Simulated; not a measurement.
Field-gradient calculation, with input and output: Si

System: Si (Cmce, 8 atoms in the cell).
Method: DFT, PBEsol, plane-wave PAW, default files, scalar-relativistic, frozen cores, no spin polarisation.

It belongs to a series of runs on one base structure; here: functional PBEsol at the relaxed positions. Figures and captions count atoms from 1; the log counts them from 0 in places.

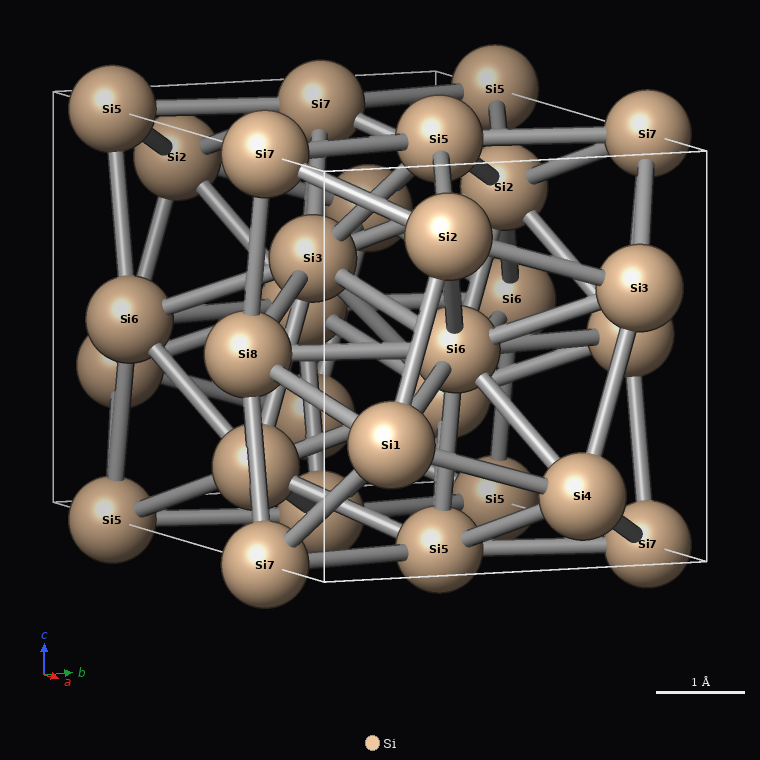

**Figure 1.** The structure as given in the input (ball-and-stick view of the cell 2 times as large as that of the calculation, set on its symmetry axes, seen slightly off an axis; atoms are numbered from 1 in the order of the input). Near neighbours in the crystal (not all of them lie inside the picture): Si has 11 Si at 2.35 to 2.52 Å; Si has 10 Si at 2.42 to 2.52 Å.

**Key numbers**

| quantity | value |
| --- | --- |
| outcome | converged |
| space group (tolerance 0.01 Å) | Cmce (64) |
| electrons treated | 32 |
| free energy | −4966.8788 eV |
| Fermi energy | 14.501 eV |
| pressure | 41.58 GPa |
| field gradient V_zz (10²¹ V/m²) | Si 1.23, Si 1.23, Si 1.23, Si 1.23, Si −0.69, Si −0.69, Si −0.69, Si −0.69 |
| largest force (length of the vector), held atoms and coordinates included | 0.011 eV/Å |
| hardware | 1 thread of Intel Xeon @ 2.50GHz (Skylake/Cascade Lake), 189 GiB of memory available, shared host |
| wall time | 94 s |
| peak memory | 0.66 GiB |

**Notes**

The source structure is a doubtful database entry. Warnings of the run: the PAW datasets were made with another functional. The cell is under a pressure of 42 GPa at this level, so it is not at its equilibrium volume.

**The input**
```yaml
crystal:
  lattice:
    - [3.96, -2.3793, 0.0]
    - [3.96, 2.3793, 0.0]
    - [0.0, 0.0, 4.7361]
  atoms:
    - { symbol: Si, position: [0.8245616591, 0.1754383409, 0.3249456286] }
    - { symbol: Si, position: [0.6754383409, 0.3245616591, 0.8249456286] }
    - { symbol: Si, position: [0.1754383409, 0.8245616591, 0.6750543714] }
    - { symbol: Si, position: [0.3245616591, 0.6754383409, 0.1750543714] }
    - { symbol: Si, position: [0.2182909072, 0.2182909072, 0.0] }
    - { symbol: Si, position: [0.2817090928, 0.2817090928, 0.5] }
    - { symbol: Si, position: [0.7817090928, 0.7817090928, 0.0] }
    - { symbol: Si, position: [0.7182909072, 0.7182909072, 0.5] }
kpoints:
  mp_grid: { grid: [12, 12, 10] }
scf:
  occupations: { method: fermi_dirac, width: 0.05 }
hamiltonian:
  xc: pbesol
  pseudopotentials: { kind: paw, frozen_core: stored }
output:
  forces: true
  stress: true
  populations: true
  efg: {}
```

Command:
```bash
dft run input.yaml --threads 1 --pin off --max-ram 3072MiB --backend cpu --events-out ev --progress --plain --runs-dir out
```

**What the program printed**
```
Warning: [file] the record states the generating functional pbe (its physics header spells it `PBE`), which answers neither for hamiltonian.xc's functional nor for the pbesol family's, and the run keeps its frozen core as the file was made (hamiltonian.pseudopotentials.frozen_core says where one is remade) — results may be inconsistent (PPs are generated against a specific XC)
Engine: dft, x86_64-unknown-linux-gnu
Pseudopotentials: kind: paw
Pseudopotential: Si, paw, valence charge 4, recommended cutoff 420 eV (normal), Si.paw
Functional definition: PBEsol
  exchange = pbesol_x
  correlation = pbesol_c
Crystal: 8 atoms, lattice volume = 89.247 Å³
Basis set: ecut = 420 eV, 1741 PW (Γ), exchange–correlation on 64×64×64 points (8 copies of the dense FFT grid, shifted against one another)
Bands: 24, of which v1, the nominal top of the filled ones, is band 16 counted from 1 (15 counted from 0)
Symmetry: 8 space group operations
Space group: Cmce (ITA 64), of the structure as read, at distance tolerance 4.5e-5 Å
k-points: 258 of 1440
Non-local potential: Si, projectors of the file, l = 0: 2, l = 1: 2, l = 2: 2
PAW form: soft (Blöchl's): semilocal exchange-correlation on the pseudo side does not see the compensation charge
PAW frozen core: Si, as the file was generated: the input asks for it (`frozen_core: stored`)
PAW one-centre angular grid: Si, 110 points (default); XC on 64 Gauss nodes
Initial density: superposition of atomic densities (neutral atoms: chi_scale 0, normalization atom), corrected by the library's trained network
Initial wavefunctions: pseudopotential atomic-orbital guess
Functional: x = pbesol(κ = 0.804, μ = 0.12345679012345678), c = pbesol(β = 0.046)
SCF iter   1: F=—  HF=-4966.884965 eV  |F-HF|=—  |Δ(HF+E_count)|=         —  Δρ=4.94e-3  dr2=2.32e-2  ethr=1.77e-3  ⟨swp⟩=7.1  Hψ=36680  notcnv=0  defer=59
preconditioner: auto → Kerker (q_TF=auto, 2.300 Å⁻¹)  [metal: Δε(μ)=0.013 eV  Ē_g=9.481 eV  σ=0.050 eV  W_gap=0.07  n_scr=20 (ndim 8)  ℏωp=22.2 eV  f_vac=0.000  D(μ)=2.47/eV (n_scr^D=20)]
SCF iter   2: F=—  HF=-4966.880794 eV  |F-HF|=—  |Δ(HF+E_count)|=   4.17e-3  Δρ=2.84e-3  dr2=7.52e-3  ethr=7.24e-5  ⟨swp⟩=1.1  Hψ=8291  notcnv=0  defer=156
SCF iter   3: F=—  HF=-4966.878744 eV  |F-HF|=—  |Δ(HF+E_count)|=   2.05e-3  Δρ=1.65e-4  dr2=1.89e-5  ethr=2.35e-5  ⟨swp⟩=2.8  Hψ=9908  notcnv=0  defer=156
SCF iter   4: F=—  HF=-4966.878776 eV  |F-HF|=—  |Δ(HF+E_count)|=   3.25e-5  Δρ=3.09e-5  dr2=5.69e-7  ethr=5.89e-8  ⟨swp⟩=2.6  Hψ=10032  notcnv=0  defer=156
iter 5 did not close the SCF: its close was put off for the readings that it lacked (scf_convergence_deferred on its scf_iter line)
SCF iter   5: F=-4966.878776 eV  HF=-4966.878776 eV  |F-HF|=4.49e-9  |Δ(HF+E_count)|=   1.80e-7  Δρ=4.04e-6  dr2=1.13e-8  ethr=1.78e-9  ⟨swp⟩=2.1  Hψ=9951  notcnv=0  defer=156
SCF iter   6: F=-4966.878776 eV  HF=-4966.878776 eV  |F-HF|=1.51e-10  |Δ(HF+E_count)|=   2.54e-9  Δρ=5.29e-7  dr2=2.73e-10  ethr=3.52e-11  ⟨swp⟩=5.1  Hψ=23491  notcnv=0
SCF 1 converged in 6 iterations: F = -4966.878776 eV  dr2 = 2.73e-10
  greatest PAW one-centre occupation: 0.663 electrons in one spin orbital (limit 2), on the Si atom at site 2 (counted from 0), in its partial waves of l = 0
SCF converged after 6 iterations
Free energy (F): -4966.878776 eV
Harris-Foulkes:  -4966.878776 eV  (|F-HF|=1.51e-10)
Internal energy: -4966.858219 eV  (E = F + TS)
E sigma→0 (E₀):  -4966.868497 eV
Entropy (-TS):   -0.020558 eV (-2.570 meV/atom)
Fermi energy:    14.500522 eV
--- Per-component energies (eV) ---
  E_band       = 250.338473
  E_kinetic    = 382.054122
  E_local      = 83.992903  (includes V_loc(G=0)·N_el)
  E_nonlocal   = 209.233705
  E_hartree    = 2.733319
  E_xc         = -465.721092
  E_vxc        = -411.134454  (∫ρ·V_xc dr)
  E_paw        = -3991.130651  (= ΣΔE_a)
  E_vpaw       = -19.274488  (= ΣTr[D̂ρ^β])
  E_aug_tail   = 0.000052  (compensation charges beyond the density's cutoff)
  E_ewald      = -1188.020577
  E_smearing   = -0.020558  (= −TS)
  E_closure    = 0.000000  (closes the sum)
  Σ components = -4966.878776   (vs F -4966.878776, Δ=0.00e0)
--- Forces (eV/Å), atoms counted from 1 ---
  atom   1  Si    -0.00000000     0.00802779    -0.00758159
  atom   2  Si     0.00000000    -0.00802779    -0.00758159
  atom   3  Si     0.00000000    -0.00802779     0.00758159
  atom   4  Si    -0.00000000     0.00802779     0.00758159
  atom   5  Si     0.00424218     0.00000000    -0.00000000
  atom   6  Si    -0.00424218    -0.00000000     0.00000000
  atom   7  Si    -0.00424218    -0.00000000     0.00000000
  atom   8  Si     0.00424218     0.00000000    -0.00000000
  max |Σ_I F_I| component: 1.65e-17 eV/Å
--- Stress (GPa, compression-positive) ---
       41.304103       0.000000       0.000000
        0.000000      42.198343       0.000000
        0.000000       0.000000      41.226737
  P = ⅓ Tr σ = 41.5764 GPa (415.764 kbar)
--- PAW observables at the nuclei: V_zz in 10²¹ V/m², potentials from the cell's mean, atoms counted from 1 ---
  atom   1  Si V_zz =    +1.231206   η = 0.8310   by run symmetry: allowed
            electrostatic potential = -1367.023327 V   contact ρ = none
  atom   2  Si V_zz =    +1.231206   η = 0.8310   by run symmetry: allowed
            electrostatic potential = -1367.023327 V   contact ρ = none
  atom   3  Si V_zz =    +1.231206   η = 0.8310   by run symmetry: allowed
            electrostatic potential = -1367.023327 V   contact ρ = none
  atom   4  Si V_zz =    +1.231206   η = 0.8310   by run symmetry: allowed
            electrostatic potential = -1367.023327 V   contact ρ = none
  atom   5  Si V_zz =    -0.691042   η = 0.7193   by run symmetry: allowed
            electrostatic potential = -1367.156769 V   contact ρ = none
  atom   6  Si V_zz =    -0.691042   η = 0.7193   by run symmetry: allowed
            electrostatic potential = -1367.156769 V   contact ρ = none
  atom   7  Si V_zz =    -0.691042   η = 0.7193   by run symmetry: allowed
            electrostatic potential = -1367.156769 V   contact ρ = none
  atom   8  Si V_zz =    -0.691042   η = 0.7193   by run symmetry: allowed
            electrostatic potential = -1367.156769 V   contact ρ = none
--- Band table (eV; the first three rows and the last of 258) ---
  k-point 0: bands = ["-2.4578", "3.7006", "4.0891", "5.5463", "6.1786", "6.2257", "6.2877", "6.2975", "6.9224", "11.2041", "11.3131", "11.3297", "11.5529", "11.5712", "11.9447", "12.3019", "12.7289", "13.4089", "13.7543", "13.8658", "14.0852", "20.5437", "21.3492", "21.8406"]
  k-point 1: bands = ["-2.3931", "2.6925", "5.2089", "5.6081", "6.2399", "6.2873", "6.3478", "6.3562", "6.9848", "10.4406", "10.7888", "10.8559", "10.8921", "11.1363", "11.7135", "12.7828", "13.6538", "14.0644", "14.2939", "14.4009", "14.6804", "19.2537", "21.8965", "21.9497"]
  k-point 2: bands = ["-2.1991", "1.6297", "5.7846", "6.4229", "6.4710", "6.5276", "6.5319", "6.6124", "7.1715", "9.4312", "9.9941", "10.0224", "10.0762", "10.1491", "10.8146", "14.0545", "14.9894", "15.2481", "15.4139", "15.5534", "15.8428", "17.4452", "22.0641", "22.3024"]
  k-point 257: bands = ["1.2259", "1.2259", "1.6532", "1.6532", "5.1901", "5.1901", "5.5632", "5.5632", "13.0942", "13.0942", "13.1472", "13.1472", "13.6793", "13.6793", "14.0823", "14.0823", "14.5688", "14.5688", "14.8917", "14.8917", "17.4835", "17.4835", "18.2215", "18.2215"]
--- Löwdin populations: 8 sites ---
  site symbol       q [e]
     0     Si      3.8462
     1     Si      3.8462
     2     Si      3.8462
     3     Si      3.8462
     4     Si      3.9028
     5     Si      3.9028
     6     Si      3.9028
     7     Si      3.9028
  spilling = 0.031372 (of n_electrons = 32.000000)
```
